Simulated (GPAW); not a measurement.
**HgSe: what the settings do to the optical spectrum**

How far do the settings move the optical read-outs of HgSe?

Program: GPAW 26.7.0. Level of theory: DFT, PBE, plane-wave PAW (GPAW data sets), scalar-relativistic, RPA, optical limit. Results are calculated unless marked as measured.

**1. The starting structure**

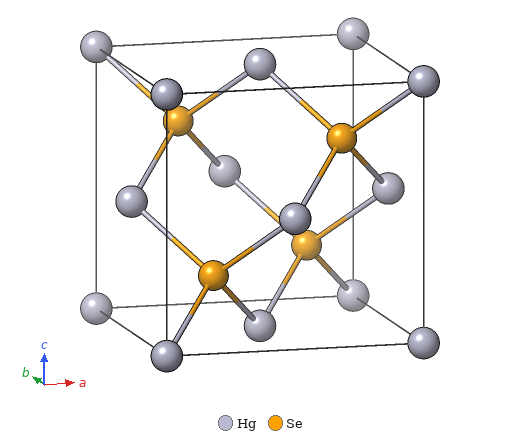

The cell as given, slightly off an axis (mercury light grey, selenium orange). This picture shows the conventional cell, with its axes. Bonds to atoms that aren't drawn are left out. Some periodic images of atoms are drawn too.

**2. Ground state**

First the ground state: is it a metal or has it a gap?

This step: DFT, PBE, plane-wave PAW (GPAW data sets), scalar-relativistic, ground state (GPAW 26.7.0).

gs.py

```python
from ase import Atoms
from ase.dft.bandgap import bandgap
from gpaw import GPAW, PW, FermiDirac

atoms = Atoms(['Hg', 'Se'],
              cell=[[0.000000000000, 3.039000000000, 3.039000000000],
                    [3.039000000000, 0.000000000000, 3.039000000000],
                    [3.039000000000, 3.039000000000, 0.000000000000]],
              scaled_positions=[[0.000000000000, 0.000000000000, 0.000000000000],
                                [0.750000000000, 0.750000000000, 0.750000000000]],
              pbc=[True, True, True])
atoms.calc = GPAW(mode=PW(400), xc='PBE', kpts={'size': (6, 6, 6), 'gamma': True},
                  occupations=FermiDirac(0.05), maxiter=150, txt='gs.txt')
print('energy (eV)', atoms.get_potential_energy())
print('Fermi level (eV)', atoms.calc.get_fermi_level())
print('valence electrons', atoms.calc.get_number_of_electrons())
print('gap (eV)', bandgap(atoms.calc, output=None)[0])
print('direct gap (eV)', bandgap(atoms.calc, direct=True, output=None)[0])
atoms.calc.write('gs.gpw')
```

On the command line:

```bash
$ OMP_NUM_THREADS=1 python gs.py
```

Numbers of over 12 decimals in the logs are rounded to 6 here.

The log of the run:

```text
__  _  _
 | _ |_)|_||  |
 |__||  | ||/\| - 26.7.0

Versions:
  Python: 3.12.14
  ASE:    3.29.0
  Numpy:  2.5.5
  Scipy:  1.18.1
  Libxc:  7.0.0

Input parameters:
  mode=PW(ecut=400.0),
  kpts=MonkhorstPack(size=(6, 6, 6), gamma=True),
  maxiter=150,
  occupations=Occupations(name='fermi-dirac', width=0.05, fixmagmom=False),
  xc=XC(name='PBE')

Diagonalizing LCAO Hamiltonian
Converting LCAO to pw mode

[...]
| band index |      eig [eV] | occ [0-2] |
|          0 |       -58.604 |     2.000 |
|        ... |               |           |
|          5 |        -2.807 |     2.000 |
|          6 |        -2.807 |     2.000 |
[...]
|         14 |         9.984 |     0.000 |
|         15 |         9.984 |     0.000 |

No gap
No difference between direct/indirect transitions

--- standard output ---
energy (eV) -4.742171
Fermi level (eV) 4.509191
valence electrons 24.0
gap (eV) 0.0
direct gap (eV) 0.0
[key lines of the parts left out:]
Converged in 10 steps
Free energy:      -4.742668
dipole moment: (-17.496390, -17.496390, -17.496390)  # |e|*Ang
```

It took 7.2 s on 1 thread of Intel Xeon Platinum 8175M at 2.50GHz (Skylake/Cascade Lake), shared host; peak memory 0.14 GiB.

Numbers from this step:

```
energy       : -4.742 eV
Fermi energy : 4.509 eV
electrons    : 24
```

There are states at the Fermi level within the smearing, so the occupations stay smeared and the carriers get a Drude term.

**3. Bands for the response**

The response needs many more empty bands than the density does.

This step: DFT, PBE, plane-wave PAW (GPAW data sets), scalar-relativistic, bands at fixed density (GPAW 26.7.0).

nscf.py

```python
from ase.dft.bandgap import bandgap
from gpaw import GPAW, FermiDirac

calc = GPAW('gs.gpw').fixed_density(kpts={'size': (12, 12, 12), 'gamma': True}, nbands=47, convergence={'bands': 41},
                                    occupations=FermiDirac(0.05), txt='nscf.txt')
print('gap (eV)', bandgap(calc, output=None)[0])
print('direct gap (eV)', bandgap(calc, direct=True, output=None)[0])
print('top band over the Fermi level (eV)', min(calc.get_eigenvalues(kpt=k)[40] for k in range(len(calc.get_ibz_k_points()))) - calc.get_fermi_level())
calc.write('full.gpw', mode='all')
```

On the command line:

```bash
$ OMP_NUM_THREADS=1 python nscf.py
```

The log of the run:

```text
Diagonalizing LCAO Hamiltonian
Converting LCAO to pw mode
convergence criteria:
- Maximum integral of absolute [eigenst]ate change: 4e-08 eV^2 / valence electron
maximum number of iterations: 150

SCF iterations
|iter     |      energy | eigst |  dens |
|iter:   1||             | +3.42 |       |
|iter:   2||             | +2.07 |       |
|iter:   3||             | +1.07 |       |
[...]
|iter:  11||             | -6.39 |       |
|iter:  12||             | -7.06 |       |
|iter:  13||             | -7.68c|       |
SCF steps: 13
  __  _  _
 | _ |_)|_||  |
 |__||  | ||/\| - 26.7.0

Versions:
  Python: 3.12.14
  ASE:    3.29.0
  Numpy:  2.5.5
  Scipy:  1.18.1
  Libxc:  7.0.0

Input parameters:
  mode=PW(ecut=400.0),
  convergence={'bands': 41},
  gpts=array([20, 20, 20]),
  kpts=MonkhorstPack(size=(12, 12, 12), gamma=True),
  maxiter=150,
  nbands=47,
  occupations=Occupations(name='fermi-dirac', width=0.05, fixmagmom=False),
  parallel={},
  xc=XC(name='PBE')

--- standard output ---
gap (eV) 0.0
direct gap (eV) 0.0
top band over the Fermi level (eV) 31.928241
```

Run time: 56 s. Hardware: 1 thread; peak memory 0.21 GiB.

**4. Dielectric function, RPA**

Transitions between filled and empty bands, summed over the zone, give the optical response, so mesh, band count and broadening shape it.

The induced potential is part of this response.

This step: DFT, PBE, plane-wave PAW (GPAW data sets), scalar-relativistic, RPA, optical limit (GPAW 26.7.0).

df.py

```python
from gpaw.response.df import DielectricFunction

df = DielectricFunction('full.gpw', frequencies={'type': 'nonlinear', 'domega0': 0.03, 'omega2': 8},
                        ecut=50,
                        eta=0.1,
                        nbands=41,
                        rate=0.05,
                        txt='df.txt')
for direction in ['x']:
    df.get_dielectric_function(xc='RPA', direction=direction, filename=f'df_{direction}.csv')
```

On the command line:

```bash
$ OMP_NUM_THREADS=1 python df.py
```

The log of the run:

```text
Using integrator: PointIntegrator
NonLinearFrequencyDescriptor(from 0.000 to 98.221 eV, 539 points)
Nonperiodic BCs:  [False False False]
Using integrator: PointIntegrator
NonLinearFrequencyDescriptor(from 0.000 to 98.221 eV, 539 points)
Nonperiodic BCs:  [False False False]
Using integrator: PointIntegrator

Calculating chi0 body with:
    Ground state adapter containing:
    Number of spins: 1
    Number of kpoints: 1728
    Number of irreducible kpoints: 72
    Number of completely occupied states: 10
    Number of partially occupied states: 13

[...]
Integral kind: spectral function wings

Calculating drude chi0 with:
    Number of frequency points:539
    Plasma frequency decay rate: 0.05 eV

    Ground state adapter containing:
    Number of spins: 1
    Number of kpoints: 1728
    Number of irreducible kpoints: 72
    Number of completely occupied states: 10
    Number of partially occupied states: 13

Symmetries of q_c:
    Direct symmetries (Uq -> q): 24
    Indirect symmetries (TUq -> q): 24
In total 48 allowed symmetries.

72 groups of equivalent kpoints. 95.833333% reduction.

Integral kind: intraband
Plasma frequency:
[[0.31+0.j 0.  +0.j 0.  -0.j]
 [0.  +0.j 0.31+0.j 0.  -0.j]
 [0.  -0.j 0.  -0.j 0.31+0.j]]
```

The job ended after 14 s (1 thread; peak memory 0.31 GiB).

This step gave:

* centre of weight of the strongest loss peak in the window: 15.30 eV

The Im ε, E ∥ x has structure finer than the step of the table below, so its rows give means over 1 eV, whole bins alone (the curve runs from 0.305 to 25.0 eV). Peaks (eV: height): 0.5: 10.5, 0.9: 6.19, 1.6: 8.36, 2.1: 10.6, 2.6: 10.1, 3.3: 7.04, 5.1: 8.38.

Sum at mesh points, not converged in k. Table of Im ε, E ∥ x by photon energy; means over each step:

| photon energy (eV) | Im ε, E ∥ x |
| --- | --- |
| 1 | 5.23 |
| 2 | 7.25 |
| 3 | 6.95 |
| 4 | 4.84 |
| 5 | 6.43 |
| 6 | 4.76 |
| 7 | 5.04 |
| 8 | 3.76 |
| 9 | 2.21 |
| 10 | 1.93 |
| 11 | 1.41 |
| 12 | 1.05 |
| 13 | 1.05 |
| 14 | 0.801 |
| 15 | 0.582 |
| 16 | 0.582 |
| 17 | 0.483 |
| 18 | 0.525 |
| 19 | 0.595 |
| 20 | 0.462 |
| 21 | 0.435 |
| 22 | 0.353 |
| 23 | 0.348 |
| 24 | 0.323 |

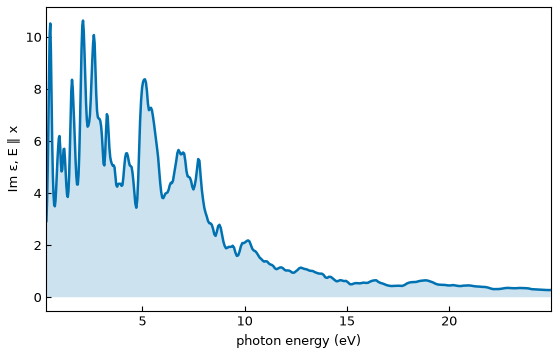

Im ε, E ∥ x against photon energy.

**5. Carrier damping, 0.01 eV**

The carriers' scattering rate is a typed number in the Drude term.

df.py: that of step 4 with these lines changed.

```diff
@@ -6,3 +6,3 @@
                         nbands=41,
-                        rate=0.05,
+                        rate=0.01,
                         txt='df.txt')
```

On the command line:

```bash
$ OMP_NUM_THREADS=1 python df.py
```

The log of the run:

```text
Using integrator: PointIntegrator
NonLinearFrequencyDescriptor(from 0.000 to 98.221 eV, 539 points)
Nonperiodic BCs:  [False False False]
Using integrator: PointIntegrator
NonLinearFrequencyDescriptor(from 0.000 to 98.221 eV, 539 points)
Nonperiodic BCs:  [False False False]
Using integrator: PointIntegrator

Calculating chi0 body with:
    Ground state adapter containing:
    Number of spins: 1
    Number of kpoints: 1728
    Number of irreducible kpoints: 72
    Number of completely occupied states: 10
    Number of partially occupied states: 13

[...]
Integral kind: spectral function wings

Calculating drude chi0 with:
    Number of frequency points:539
    Plasma frequency decay rate: 0.01 eV

    Ground state adapter containing:
    Number of spins: 1
    Number of kpoints: 1728
    Number of irreducible kpoints: 72
    Number of completely occupied states: 10
    Number of partially occupied states: 13

Symmetries of q_c:
    Direct symmetries (Uq -> q): 24
    Indirect symmetries (TUq -> q): 24
In total 48 allowed symmetries.

72 groups of equivalent kpoints. 95.833333% reduction.

Integral kind: intraband
Plasma frequency:
[[0.31+0.j 0.  +0.j 0.  -0.j]
 [0.  +0.j 0.31+0.j 0.  -0.j]
 [0.  -0.j 0.  -0.j 0.31+0.j]]
```

Run time: 15 s. Hardware: 1 thread; peak memory 0.31 GiB.

The Im ε has structure finer than the step of the table below, so its rows give means over 2 eV, whole bins alone (the curve runs from 0.305 to 25.0 eV). Peaks (eV: height): base run 0.5: 10.5, 0.9: 6.19, 1.6: 8.36, 2.1: 10.6, 2.6: 10.1, 3.3: 7.04, 5.1: 8.38; carrier damping, 0.01 eV 0.5: 10.5, 0.9: 6.19, 1.6: 8.36, 2.1: 10.6, 2.6: 10.1, 3.3: 7.04, 5.1: 8.38.

The runs together. Im ε against photon energy; means over each step:

| photon energy (eV) | base run | carrier damping, 0.01 eV |
| --- | --- | --- |
| 2 | 6.88 | 6.88 |
| 4 | 5.17 | 5.17 |
| 6 | 5.64 | 5.64 |
| 8 | 3.69 | 3.69 |
| 10 | 1.83 | 1.83 |
| 12 | 1.11 | 1.11 |
| 14 | 0.812 | 0.812 |
| 16 | 0.556 | 0.556 |
| 18 | 0.532 | 0.532 |
| 20 | 0.480 | 0.480 |
| 22 | 0.370 | 0.370 |

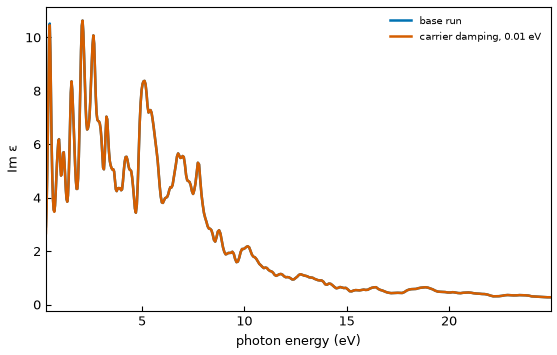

Im ε, plotted against photon energy.

The centre of weight of the strongest loss peak stays at 15.3 eV, at about the same cost with the bands' step included (this step alone took 15 s, against 14 s).

**6. Fewer bands**

Transitions reach only as high as the empty bands summed, and the bands left out also lower the static response.

df.py: that of step 5 with these lines changed.

```diff
@@ -5,4 +5,4 @@
                         eta=0.1,
-                        nbands=41,
-                        rate=0.01,
+                        nbands=21,
+                        rate=0.05,
                         txt='df.txt')
```

On the command line:

```bash
$ OMP_NUM_THREADS=1 python df.py
```

The log of the run:

```text
Using integrator: PointIntegrator
NonLinearFrequencyDescriptor(from 0.000 to 79.533 eV, 519 points)
Nonperiodic BCs:  [False False False]
Using integrator: PointIntegrator
NonLinearFrequencyDescriptor(from 0.000 to 79.533 eV, 519 points)
Nonperiodic BCs:  [False False False]
Using integrator: PointIntegrator

Calculating chi0 body with:
    Ground state adapter containing:
    Number of spins: 1
    Number of kpoints: 1728
    Number of irreducible kpoints: 72
    Number of completely occupied states: 10
    Number of partially occupied states: 13

[...]
Integral kind: spectral function wings

Calculating drude chi0 with:
    Number of frequency points:519
    Plasma frequency decay rate: 0.05 eV

    Ground state adapter containing:
    Number of spins: 1
    Number of kpoints: 1728
    Number of irreducible kpoints: 72
    Number of completely occupied states: 10
    Number of partially occupied states: 13

Symmetries of q_c:
    Direct symmetries (Uq -> q): 24
    Indirect symmetries (TUq -> q): 24
In total 48 allowed symmetries.

72 groups of equivalent kpoints. 95.833333% reduction.

Integral kind: intraband
Plasma frequency:
[[0.31+0.j 0.  +0.j 0.  -0.j]
 [0.  +0.j 0.31+0.j 0.  -0.j]
 [0.  -0.j 0.  -0.j 0.31+0.j]]
```

The job ended after 9.8 s (1 thread; peak memory 0.31 GiB).

The runs together. Table of Im ε by photon energy; read off at these points:

| photon energy (eV) | base run | fewer bands |
| --- | --- | --- |
| 0.5 | 10.3 | 10.2 |
| 1.0 | 5.37 | 5.36 |
| 1.6 | 7.88 | 7.84 |
| 2.0 | 8.72 | 8.64 |
| 2.6 | 9.87 | 9.78 |
| 3.0 | 6.38 | 6.33 |
| 4.0 | 4.29 | 4.22 |
| 5.0 | 8.13 | 7.88 |
| 5.1 | 8.37 | 8.15 |
| 6.0 | 3.81 | 3.75 |
| 7.0 | 5.55 | 5.44 |
| 8.0 | 3.57 | 3.69 |
| 9.0 | 2.03 | 2.11 |
| 10.0 | 2.10 | 2.14 |
| 11.0 | 1.38 | 1.49 |
| 12.0 | 1.04 | - |
| 13.0 | 1.08 | - |
| 14.0 | 0.752 | - |
| 15.0 | 0.605 | - |
| 16.0 | 0.555 | - |
| 17.0 | 0.455 | - |
| 18.0 | 0.549 | - |
| 19.0 | 0.628 | - |
| 20.0 | 0.454 | - |
| 21.0 | 0.451 | - |
| 22.0 | 0.346 | - |
| 23.0 | 0.353 | - |
| 24.0 | 0.318 | - |

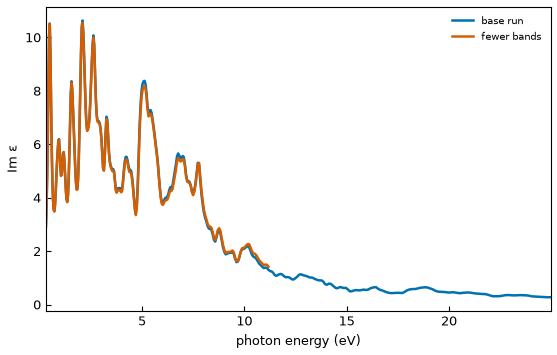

Im ε, plotted against photon energy.

**7. Coarser mesh, 7×7×7**

The spectrum is a sum over the zone, so the mesh is the first thing to converge.

This step: DFT, PBE, plane-wave PAW (GPAW data sets), scalar-relativistic, bands at fixed density (GPAW 26.7.0).

nscf.py: that of step 3 with these lines changed.

```diff
@@ -3,3 +3,3 @@
 
-calc = GPAW('gs.gpw').fixed_density(kpts={'size': (12, 12, 12), 'gamma': True}, nbands=47, convergence={'bands': 41},
+calc = GPAW('gs.gpw').fixed_density(kpts={'size': (7, 7, 7), 'gamma': True}, nbands=47, convergence={'bands': 41},
                                     occupations=FermiDirac(0.05), txt='nscf.txt')
```

On the command line:

```bash
$ OMP_NUM_THREADS=1 python nscf.py
```

The log of the run:

```text
Diagonalizing LCAO Hamiltonian
Converting LCAO to pw mode
convergence criteria:
- Maximum integral of absolute [eigenst]ate change: 4e-08 eV^2 / valence electron
maximum number of iterations: 150

SCF iterations
|iter     |      energy | eigst |  dens |
|iter:   1||             | +3.42 |       |
|iter:   2||             | +2.08 |       |
|iter:   3||             | +1.08 |       |
[...]
|iter:  11||             | -6.54 |       |
|iter:  12||             | -7.25 |       |
|iter:  13||             | -7.90c|       |
SCF steps: 13
  __  _  _
 | _ |_)|_||  |
 |__||  | ||/\| - 26.7.0

Versions:
  Python: 3.12.14
  ASE:    3.29.0
  Numpy:  2.5.5
  Scipy:  1.18.1
  Libxc:  7.0.0

Input parameters:
  mode=PW(ecut=400.0),
  convergence={'bands': 41},
  gpts=array([20, 20, 20]),
  kpts=MonkhorstPack(size=(7, 7, 7), gamma=True),
  maxiter=150,
  nbands=47,
  occupations=Occupations(name='fermi-dirac', width=0.05, fixmagmom=False),
  parallel={},
  xc=XC(name='PBE')

--- standard output ---
gap (eV) 0.0
direct gap (eV) 0.0
top band over the Fermi level (eV) 32.029383
```

Elapsed: 20 s, on 1 thread; peak memory 0.16 GiB.

**8. Dielectric function on the coarser mesh, 7×7×7**

A change of the response mesh tests the sum over the zone.

This step: DFT, PBE, plane-wave PAW (GPAW data sets), scalar-relativistic, RPA, optical limit (GPAW 26.7.0).

df.py: that of step 6 with these lines changed.

```diff
@@ -5,3 +5,3 @@
                         eta=0.1,
-                        nbands=21,
+                        nbands=41,
                         rate=0.05,
```

On the command line:

```bash
$ OMP_NUM_THREADS=1 python df.py
```

The log of the run:

```text
Using integrator: PointIntegrator
NonLinearFrequencyDescriptor(from 0.000 to 97.120 eV, 538 points)
Nonperiodic BCs:  [False False False]
Using integrator: PointIntegrator
NonLinearFrequencyDescriptor(from 0.000 to 97.120 eV, 538 points)
Nonperiodic BCs:  [False False False]
Using integrator: PointIntegrator

Calculating chi0 body with:
    Ground state adapter containing:
    Number of spins: 1
    Number of kpoints: 343
    Number of irreducible kpoints: 20
    Number of completely occupied states: 10
    Number of partially occupied states: 13

[...]
Integral kind: spectral function wings

Calculating drude chi0 with:
    Number of frequency points:538
    Plasma frequency decay rate: 0.05 eV

    Ground state adapter containing:
    Number of spins: 1
    Number of kpoints: 343
    Number of irreducible kpoints: 20
    Number of completely occupied states: 10
    Number of partially occupied states: 13

Symmetries of q_c:
    Direct symmetries (Uq -> q): 24
    Indirect symmetries (TUq -> q): 24
In total 48 allowed symmetries.

20 groups of equivalent kpoints. 94.169096% reduction.

Integral kind: intraband
Plasma frequency:
[[0.26+0.j 0.  +0.j 0.  +0.j]
 [0.  +0.j 0.26+0.j 0.  -0.j]
 [0.  +0.j 0.  -0.j 0.26+0.j]]
```

Run time: 7.8 s. Hardware: 1 thread; peak memory 0.3 GiB.

This step gave:

| Item | Value |
| --- | --- |
| centre of weight of the strongest loss peak in the window | 16.28 eV |

The sum runs over mesh points 0.26 Å⁻¹ apart with no interpolation, so peaks are partly noise of the mesh, and the Drude plasma energy, a sum over the Fermi surface, isn't converged.

The Im ε has structure finer than the step of the table below, so its rows give means over 1 eV, whole bins alone (the curve runs from 0.305 to 25.0 eV). Peaks (eV: height): base run 0.5: 10.5, 0.9: 6.19, 1.6: 8.36, 2.1: 10.6, 2.6: 10.1, 3.3: 7.04, 5.1: 8.38; dielectric function on the coarser mesh, 7×7×7 1.0: 22.9, 1.8: 20.0, 2.8: 10.4, 3.3: 9.73, 4.7: 11.0, 5.6: 7.67, 6.8: 7.50.

The runs together. The Im ε by photon energy; means over each step:

| photon energy (eV) | base run | dielectric function on the coarser mesh, 7×7×7 |
| --- | --- | --- |
| 1 | 5.23 | 7.44 |
| 2 | 7.25 | 8.69 |
| 3 | 6.95 | 7.15 |
| 4 | 4.84 | 3.75 |
| 5 | 6.43 | 6.70 |
| 6 | 4.76 | 5.22 |
| 7 | 5.04 | 4.89 |
| 8 | 3.76 | 4.00 |
| 9 | 2.21 | 2.03 |
| 10 | 1.93 | 1.98 |
| 11 | 1.41 | 1.44 |
| 12 | 1.05 | 1.10 |
| 13 | 1.05 | 1.02 |
| 14 | 0.801 | 0.804 |
| 15 | 0.582 | 0.531 |
| 16 | 0.582 | 0.606 |
| 17 | 0.483 | 0.500 |
| 18 | 0.525 | 0.511 |
| 19 | 0.595 | 0.585 |
| 20 | 0.462 | 0.482 |
| 21 | 0.435 | 0.439 |
| 22 | 0.353 | 0.338 |
| 23 | 0.348 | 0.341 |
| 24 | 0.323 | 0.344 |

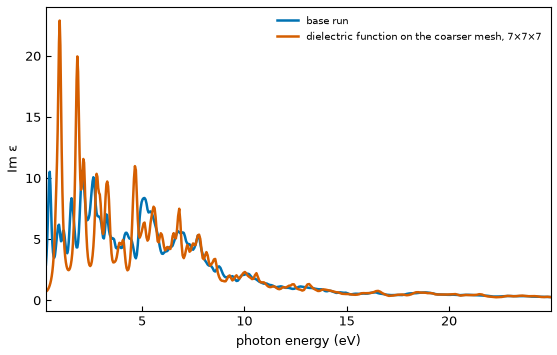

Im ε against photon energy.

The centre of weight of the strongest loss peak goes from 15.3 to 16.3 eV, in 40 % of the base run's time with the bands' step included (this step alone took 7.8 s, against 14 s).

**9. Outcome**

```json
{"centre of weight of the strongest loss peak in the window, first axis": "15.3 eV"}
```

What this shows: The centre of weight of the loss peak moves most in “dielectric function on the coarser mesh, 7×7×7” (+6 %). It changes by under 1 % in “carrier damping, 0.01 eV”. The carriers' damping of 0.05 eV is typed, not computed; it shapes the response at the lowest energies. Spin-orbit coupling is left out although heavy atoms are present. In this version of GPAW the matrix elements of the optical limit are incomplete, which can lower ε − 1 by up to a tenth where first-row anions or d states rule, and shift it by more in d metals. GPAW's carrier term has the form −ωp²/(ω + i·rate)², which damps like twice the rate and fails at low energy, so the curves leave the lowest energies out. In the base run the sum runs over mesh points 0.15 Å⁻¹ apart with no interpolation, so peaks are partly noise of the mesh, and the Drude plasma energy, a sum over the Fermi surface, isn't converged.

[Machine, clock and banner lines and Python warnings are left out of the logs.]

[Logs are printed without paths, hosts, clocks, repeated set-up lines and the standing remarks that a program may print on its own settings, such as how far it seeks lower states.]

[Hosts, paths, dates, database ids (printed as entryN), source tags and the programs' standing remarks are cut or masked in the printed files.]
